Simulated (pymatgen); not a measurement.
# X-ray and neutron powder patterns of NaFeN₂H₈F₆

NaFeN₂H₈F₆ in the cubic space group Fm3̄m, a = 8.603 Å (computed by DFT). Both patterns were computed from this one structure by kinematic theory, for Cu Kα radiation (1.5418 Å) and neutrons of 1.5402 Å (nuclear scattering alone). The axis d doesn’t depend on the wavelength, so lines of the same planes stand at the same place.

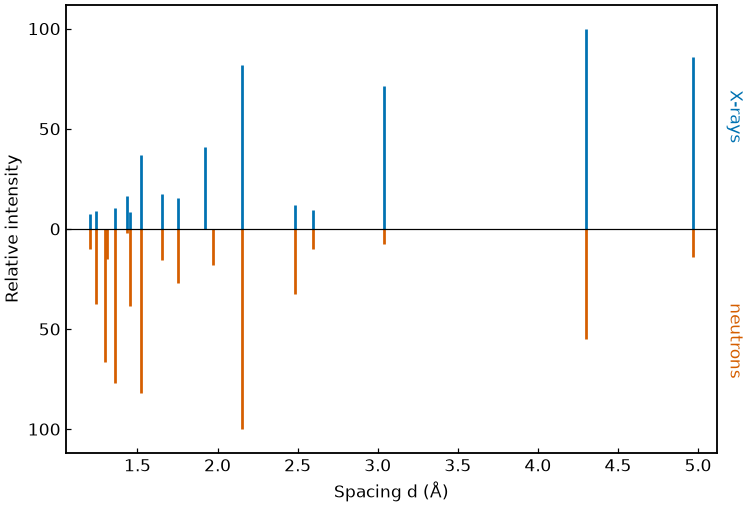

In the range that both cover, (200) (d = 4.301 Å) is the strongest line with X-rays and (400) (d = 2.151 Å) with neutrons. (620) goes from 10 % with X-rays to 77 % with neutrons. (111) goes from 86 % with X-rays to 14 % with neutrons. X-rays scatter from electrons, so Fe with 26 of them outweighs H with 1, and the atoms' scattering falls off towards small d. Neutrons scatter from nuclei, without such a fall-off, and with scattering lengths that have nothing to do with the number of electrons: 9.4 fm for Fe, 3.6 fm for Na, 5.7 fm for F, 9.4 fm for N and −3.7 fm for H. The negative sign of H means a phase opposite to that of the other nuclei. The X-ray pattern was computed with B factors of 0.6 to 1.1 Å², the neutron pattern with the atoms at rest. Both patterns are scaled to their strongest line in the range shown; lines under about 2 % are missing. The run says nothing on whether this crystal structure is the stable one.

Run times and hardware (pymatgen, NaFeH8N2F6), all on 1 thread of Arm Neoverse V2, shared host:

| run | wall time |
| --- | --- |
| X-ray powder pattern | 1.4 s |
| neutron powder pattern | 1.4 s |
